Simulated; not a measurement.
# Single-point calculation of CoO

System: CoO (P6₃mc, 4 atoms in the cell).
Method: DFT, revPBE, plane waves, PAW, spin-polarised.

The structure derives from a Materials Project entry. Figures and captions count atoms from 1; the log counts them from 0 in places.

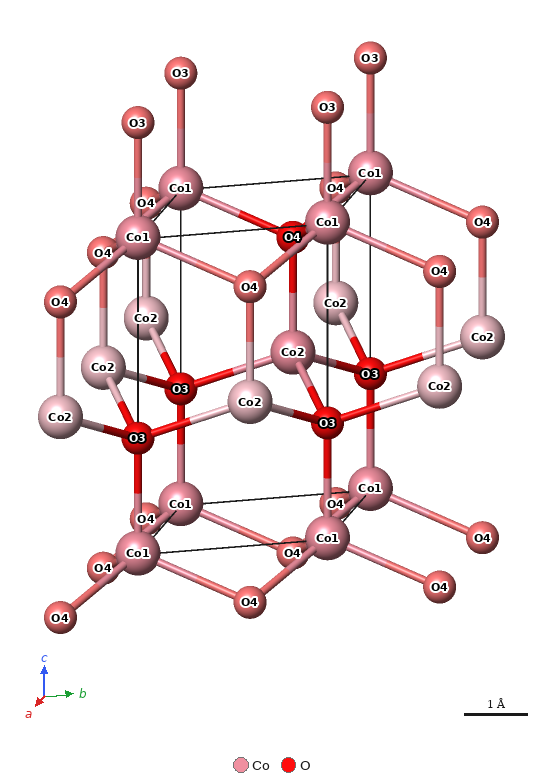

The structure (ball-and-stick view of the cell of the calculation, seen slightly off an axis; neighbours outside the cell are drawn fainter; atoms are numbered from 1 in the order of the input). Near neighbours in the crystal (not all of them lie inside the picture): Co has 4 O at 1.91 to 1.98 Å; O has 4 Co at 1.91 to 1.98 Å.

**Key numbers**

```json
{"quantity": "outcome", "value": "converged"}
{"quantity": "space group (tolerance 0.01 Å)", "value": "P6₃mc (186)"}
{"quantity": "electrons treated", "value": "46"}
{"quantity": "free energy", "value": "−11394.5230 eV"}
{"quantity": "Fermi energy", "value": "11.247 eV"}
{"quantity": "gap on the k-point mesh", "value": "0.26 eV"}
{"quantity": "net moment of the cell", "value": "0.00 μB"}
{"quantity": "integrated absolute moment", "value": "5.15 μB"}
{"quantity": "pressure", "value": "2.96 GPa"}
{"quantity": "largest force (length of the vector)", "value": "0.025 eV/Å"}
{"quantity": "hardware", "value": "1 thread of Arm Neoverse V1, 24 GiB of memory available, shared host"}
{"quantity": "wall time", "value": "60 s"}
{"quantity": "peak memory", "value": "0.56 GiB"}
```

Settings chosen away from the usual ones: scf.initial_density.chi_scale set to 0.0; hamiltonian.xc set to revpbe (from pbe). Semilocal DFT without U tends to delocalise the d electrons of such compounds and to underestimate the gap.

**The input**
```yaml
crystal:
  lattice:
    - [3.1990602277, 0.0, 0.0]
    - [-1.5995301139, 2.7704674254, 0.0]
    - [0.0, 0.0, 5.2511795156]
  atoms:
    - { symbol: Co, position: [0.0, 0.0, 0.0055841018], spin: -2.32 }
    - { symbol: Co, position: [0.3333333333, 0.6666666667, 0.5055844798], spin: 2.32 }
    - { symbol: O, position: [0.0, 0.0, 0.3694163116], spin: 0.17 }
    - { symbol: O, position: [0.3333333333, 0.6666666667, 0.8694161068], spin: -0.17 }
basis:
  ecutwfc: 420
kpoints:
  mp_grid: { grid: [12, 12, 8] }
hamiltonian:
  xc: revpbe
scf:
  occupations: { method: gaussian, width: 0.01 }
  initial_density: { chi_scale: 0.0 }
output:
  forces: true
  eigenvalues: true
  stress: true
magnetization:
  spin_polarized: true
```

Command:
```bash
dft run input.yaml --threads 1 --pin off --max-ram 2560MiB --backend cpu --events-out ev --progress --plain --runs-dir out
```

**The program's output**
```
Engine: dft, aarch64-unknown-linux-gnu
Pseudopotentials: kind: paw
Pseudopotential: Co, paw, valence charge 17, recommended cutoff 420 eV (normal), Co.paw
Pseudopotential: O, paw, valence charge 6, recommended cutoff 420 eV (normal), O.paw
Functional definition: revPBE
  parameter kappa = 1.245
  parameter beta = 0.06672455060314922
  exchange = pbe_x(kappa = kappa, mu = beta*pi^2/3)
  correlation = pbe_c(beta = beta)
Crystal: 4 atoms, lattice volume = 46.541 Å³
Basis set: ecut = 420 eV, 917 PW (Γ), exchange–correlation on 48×48×72 points (8 copies of the dense FFT grid, shifted against one another)
Bands: 31, of which v1, the nominal top of the filled ones, is band 23 counted from 1 (22 counted from 0)
Symmetry: 6 space group operations
Space group: P3m1 (ITA 156), of the structure as read, at distance tolerance 3.6e-5 Å
Magnetic group: BNS 186.206 (UNI 1436), of the structure as read, at distance tolerance 3.6e-5 Å
k-points: 131 of 1152 (time reversal used)
Non-local potential: Co, projectors of the file, l = 0: 3, l = 1: 2, l = 2: 3, l = 3: 1
Non-local potential: O, projectors of the file, l = 0: 2, l = 1: 2, l = 2: 1
PAW form: soft (Blöchl's): semilocal exchange-correlation on the pseudo side does not see the compensation charge
PAW frozen core: Co, regenerated for the run's functional, and the local potential with it (the file was generated under x = pbe(κ = 0.804, μ = 0.2195149727645171), c = pbe(β = 0.06672455060314922))
PAW frozen core: O, regenerated for the run's functional, and the local potential with it (the file was generated under x = pbe(κ = 0.804, μ = 0.2195149727645171), c = pbe(β = 0.06672455060314922))
PAW one-centre angular grid: Co, 590 points (default); XC on 64 Gauss nodes
PAW one-centre angular grid: O, 110 points (default); XC on 64 Gauss nodes
Initial density: superposition of atomic densities (chi_scale 0, normalization cell)
Starting moments: Σ|m| = 4.98 μB on 4 of 4 sites
Starting magnetic order: altermagnet, g-wave, bulk spin-momentum locking; spin-degenerate planes through Γ normal to [0 0 1], [1 -1 0], [1 2 0], [2 1 0] of the run's lattice
Initial wavefunctions: pseudopotential atomic-orbital guess
Functional: x = revpbe(κ = 1.245, μ = 0.2195149727645171), c = pbe(β = 0.06672455060314922)
SCF iter   1: F=—  HF=-11387.921103 eV  |F-HF|=—  |Δ(HF+E_count)|=         —  Δρ=4.50e-2 (↑4.50e-2 ↓4.50e-2)  dr2=1.68e0  dr2_m=4.19e-1  M=0.002 μB ∫|m|=4.999 μB  β_m=0.30  ethr=3.10e-3  ⟨swp⟩=5.0  Hψ=29704  notcnv=0
Mixer restart at iter 1: flushing history
preconditioner: auto → Kerker (q_TF=auto, 2.723 Å⁻¹)  [metal: Δε(μ)=0.002 eV  Ē_g=10.749 eV  σ=0.010 eV  W_gap=0.14  n_scr=22 (ndim 8)  ℏωp=29.8 eV  f_vac=0.000  D(μ)=10.41/eV (n_scr^D=196)]
spin=Collinear: Kerker preconditioning applied to the charge; magnetization (m = ρ↑ − ρ↓) channel mixes plain (no charge-response kernel on spin).
SCF iter   2: F=—  HF=-11390.903799 eV  |F-HF|=—  |Δ(HF+E_count)|=    2.98e0  Δρ=3.71e-2 (↑3.70e-2 ↓3.71e-2)  dr2=1.28e0  dr2_m=2.64e-1  M=0.002 μB ∫|m|=5.046 μB  β_m=0.53  ethr=3.10e-3  ⟨swp⟩=2.0  Hψ=11598  notcnv=0  defer=704
SCF iter   3: F=—  HF=-11394.474171 eV  |F-HF|=—  |Δ(HF+E_count)|=    3.57e0  Δρ=1.45e-2 (↑1.44e-2 ↓1.45e-2)  dr2=2.59e-1  dr2_m=1.51e-2  M=-0.000 μB ∫|m|=5.135 μB  β_m=0.82  ethr=2.78e-3  ⟨swp⟩=2.4  Hψ=13700  notcnv=0  defer=698
SCF iter   4: F=—  HF=-11394.536063 eV  |F-HF|=—  |Δ(HF+E_count)|=   6.19e-2  Δρ=1.08e-2 (↑1.08e-2 ↓1.06e-2)  dr2=1.06e-1  dr2_m=1.10e-3  M=0.000 μB ∫|m|=5.137 μB  β_m=0.70  ethr=5.63e-4  ⟨swp⟩=3.1  Hψ=17658  notcnv=0  defer=715
SCF iter   5: F=—  HF=-11394.506082 eV  |F-HF|=—  |Δ(HF+E_count)|=   3.00e-2  Δρ=3.19e-3 (↑3.19e-3 ↓2.92e-3)  dr2=1.75e-2  dr2_m=7.99e-4  M=0.000 μB ∫|m|=5.143 μB  β_m=0.83  ethr=2.30e-4  ⟨swp⟩=2.8  Hψ=14924  notcnv=0  defer=715
SCF iter   6: F=—  HF=-11394.517741 eV  |F-HF|=—  |Δ(HF+E_count)|=   1.17e-2  Δρ=2.68e-3 (↑2.68e-3 ↓2.45e-3)  dr2=4.32e-3  dr2_m=6.03e-4  M=0.000 μB ∫|m|=5.156 μB  β_m=0.92  ethr=3.81e-5  ⟨swp⟩=2.1  Hψ=15405  notcnv=0  defer=706
SCF iter   7: F=—  HF=-11394.522398 eV  |F-HF|=—  |Δ(HF+E_count)|=   4.66e-3  Δρ=1.12e-3 (↑6.75e-4 ↓1.12e-3)  dr2=9.24e-4  dr2_m=3.51e-5  M=0.000 μB ∫|m|=5.153 μB  β_m=0.84  ethr=9.40e-6  ⟨swp⟩=2.7  Hψ=16074  notcnv=0  defer=706
SCF iter   8: F=—  HF=-11394.522844 eV  |F-HF|=—  |Δ(HF+E_count)|=   4.45e-4  Δρ=7.85e-4 (↑7.85e-4 ↓7.17e-4)  dr2=5.78e-4  dr2_m=2.46e-5  M=0.000 μB ∫|m|=5.152 μB  β_m=0.65  ethr=2.01e-6  ⟨swp⟩=2.1  Hψ=15558  notcnv=0  defer=706
SCF iter   9: F=—  HF=-11394.522844 eV  |F-HF|=—  |Δ(HF+E_count)|=   7.24e-7  Δρ=3.09e-4 (↑3.09e-4 ↓2.89e-4)  dr2=8.94e-5  dr2_m=8.09e-6  M=0.000 μB ∫|m|=5.153 μB  β_m=0.83  ethr=1.26e-6  ⟨swp⟩=2.4  Hψ=12669  notcnv=0  defer=706
SCF iter  10: F=—  HF=-11394.522961 eV  |F-HF|=—  |Δ(HF+E_count)|=   1.17e-4  Δρ=7.15e-5 (↑7.01e-5 ↓7.15e-5)  dr2=5.83e-6  dr2_m=5.06e-7  M=0.000 μB ∫|m|=5.153 μB  β_m=0.91  ethr=1.94e-7  ⟨swp⟩=2.0  Hψ=13897  notcnv=0  defer=706
SCF iter  11: F=—  HF=-11394.522971 eV  |F-HF|=—  |Δ(HF+E_count)|=   9.98e-6  Δρ=3.03e-5 (↑3.03e-5 ↓2.38e-5)  dr2=1.07e-6  dr2_m=1.74e-8  M=0.000 μB ∫|m|=5.153 μB  β_m=0.96  ethr=1.27e-8  ⟨swp⟩=2.0  Hψ=12662  notcnv=0  defer=706
SCF iter  12: F=—  HF=-11394.522972 eV  |F-HF|=—  |Δ(HF+E_count)|=   6.29e-7  Δρ=1.17e-5 (↑9.30e-6 ↓1.17e-5)  dr2=2.03e-7  dr2_m=3.19e-9  M=0.000 μB ∫|m|=5.153 μB  β_m=0.98  ethr=2.34e-9  ⟨swp⟩=2.0  Hψ=11123  notcnv=0  defer=706
SCF iter  13: F=—  HF=-11394.522972 eV  |F-HF|=—  |Δ(HF+E_count)|=   1.20e-7  Δρ=8.94e-6 (↑8.94e-6 ↓6.84e-6)  dr2=7.30e-8  dr2_m=1.42e-9  M=0.000 μB ∫|m|=5.153 μB  β_m=0.99  ethr=4.40e-10  ⟨swp⟩=2.0  Hψ=12991  notcnv=0  defer=706
SCF iter  14: F=-11394.522972 eV  HF=-11394.522972 eV  |F-HF|=2.90e-8  |Δ(HF+E_count)|=   6.20e-9  Δρ=5.22e-6 (↑5.22e-6 ↓4.01e-6)  dr2=3.02e-8  dr2_m=4.68e-10  M=0.000 μB ∫|m|=5.153 μB  ethr=1.59e-10  ⟨swp⟩=7.8  Hψ=32204  notcnv=0
SCF 1 converged in 14 iterations: F = -11394.522972 eV  dr2 = 3.02e-8
  greatest PAW one-centre occupation: 1.003 electrons in one spin orbital (limit 2), on the Co atom at site 1 (counted from 0), in its partial waves of l = 1
```

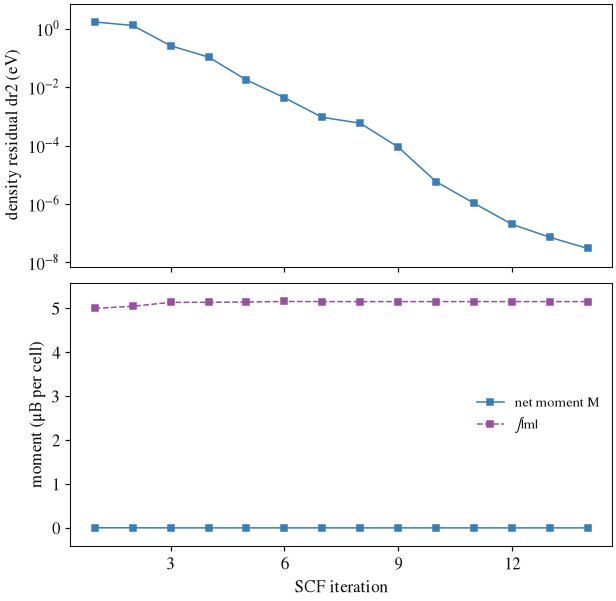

Convergence of the self-consistent field: density residual dr2 and magnetic moment against the SCF iteration. The residual falls at every step. The net moment stays at 0.0 μB per cell.

```
SCF converged after 14 iterations
Magnetization: 0.0000 μB (23.0000 up, 23.0000 down)
Absolute magnetization: 5.1529 μB (∫|ρ↑−ρ↓|, with the PAW one-centre terms)
Spin contamination: 2.6395 ħ² per cell (⟨S²⟩ above its minimum at these occupations)
Per-site moments (μB) at R_I (Å): [(-2.1463888327680367, 0.7881011519771121), (2.146394756460766, 0.7880998895673009), (0.14797744304246188, 0.7881011519771121), (-0.14798965914914364, 0.7880998895673009)]
Free energy (F): -11394.522972 eV
Harris-Foulkes:  -11394.522972 eV  (|F-HF|=2.90e-8)
Internal energy: -11394.522972 eV  (E = F + TS)
E sigma→0 (E₀):  -11394.522972 eV
Fermi energy:    11.247009 eV
--- Per-component energies (eV) ---
  E_band       = -738.192195
  E_kinetic    = 1238.778210
  E_local      = -7817.649955  (includes V_loc(G=0)·N_el)
  E_nonlocal   = 1025.042270
  E_hartree    = 3230.938724
  E_xc         = -458.434762
  E_vxc        = -587.992536  (∫ρ·V_xc dr)
  E_paw        = -3363.716404  (= ΣΔE_a)
  E_vpaw       = -1058.257827  (= ΣTr[D̂ρ^β])
  E_aug_tail   = 0.005240  (compensation charges beyond the density's cutoff)
  E_ewald      = -5249.389440
  E_core_change = -0.096855  (= ΣΔE_core)
  E_smearing   = -0.000000  (= −TS)
  E_closure    = -0.000000  (closes the sum)
  Σ components = -11394.522972   (vs F -11394.522972, Δ=0.00e0)
--- Forces (eV/Å), atoms counted from 1 ---
  atom   1  Co     0.00000000    -0.00000000    -0.02471820
  atom   2  Co     0.00000000     0.00000000    -0.02476094
  atom   3  O      0.00000000     0.00000000     0.02470994
  atom   4  O     -0.00000000    -0.00000000     0.02476394
  max |Σ_I F_I| component: 5.26e-6 eV/Å
--- Stress (GPa, compression-positive) ---
        2.304629      -0.000000      -0.000000
       -0.000000       2.304629      -0.000000
       -0.000000      -0.000000       4.256132
  P = ⅓ Tr σ = 2.9551 GPa (29.551 kbar)
--- Band table (eV; the first three rows and the last of 262) ---
  k-point 0 ↑: bands = ["-85.5311", "-82.7472", "-48.9699", "-48.6724", "-48.6724", "-46.1485", "-45.9827", "-45.9827", "-8.8221", "-8.1391", "4.2068", "5.2661", "5.2962", "5.2962", "6.2800", "6.2800", "8.9768", "8.9768", "9.3909", "10.0681", "10.0681", "11.0329", "11.0329", "11.3814", "12.9110", "13.3179", "13.3179", "16.7330", "18.4645", "24.8668", "24.8668"]
  k-point 1 ↑: bands = ["-85.5312", "-82.7473", "-48.9699", "-48.6724", "-48.6724", "-46.1486", "-45.9827", "-45.9827", "-8.8005", "-8.1619", "4.2135", "5.2037", "5.2964", "5.2964", "6.2710", "6.2710", "8.9909", "8.9909", "9.4356", "10.0740", "10.0740", "11.0376", "11.0376", "11.5178", "12.9308", "13.2999", "13.2999", "16.3744", "18.8133", "24.5800", "24.8508"]
  k-point 2 ↑: bands = ["-85.5311", "-82.7472", "-48.9698", "-48.6724", "-48.6724", "-46.1485", "-45.9826", "-45.9826", "-8.7407", "-8.2246", "4.2427", "5.0444", "5.2974", "5.2974", "6.2502", "6.2502", "9.0257", "9.0257", "9.5552", "10.0864", "10.0864", "11.0518", "11.0518", "11.8324", "13.0377", "13.2558", "13.2558", "15.6618", "19.5155", "23.5127", "24.8257"]
  k-point 130 ↓: bands = ["-85.5302", "-82.7458", "-48.9682", "-48.6842", "-48.6821", "-46.1461", "-45.9961", "-45.9933", "-8.1624", "-7.8934", "4.6608", "4.7919", "4.9051", "5.2897", "5.9424", "6.2878", "8.1651", "8.9141", "9.4913", "9.6633", "9.7489", "10.5795", "10.6908", "11.3795", "12.1975", "12.3937", "18.1518", "19.0094", "19.1864", "19.3940", "20.1219"]
```

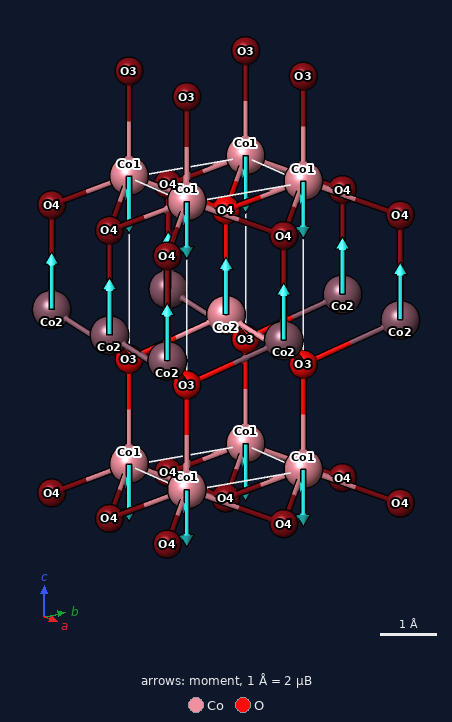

Magnetic moments of the sites as teal arrows (ball-and-stick view of the cell of the calculation, seen slightly off an axis; neighbours outside the cell are drawn fainter; atoms are numbered from 1 in the order of the input); small moments hardly show. The run is collinear, so the axis drawn is arbitrary. Site moments: Co2 (2.15 μB); Co1 (−2.15 μB); O4 (−0.15 μB); O3 (0.15 μB). They are counted near the atoms and needn't add up to the moment of the cell.

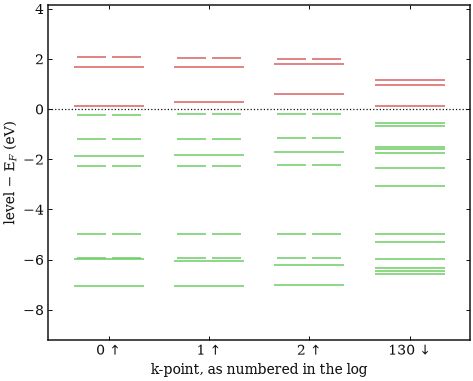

Kohn–Sham levels near the Fermi level (dotted) at the few k-points that the log prints; levels within 0.02 eV of each other stand side by side. Among these points the highest filled and lowest empty levels are 0.33 eV apart; the gap on the full mesh, 0.26 eV, has an edge at a point that isn't printed.
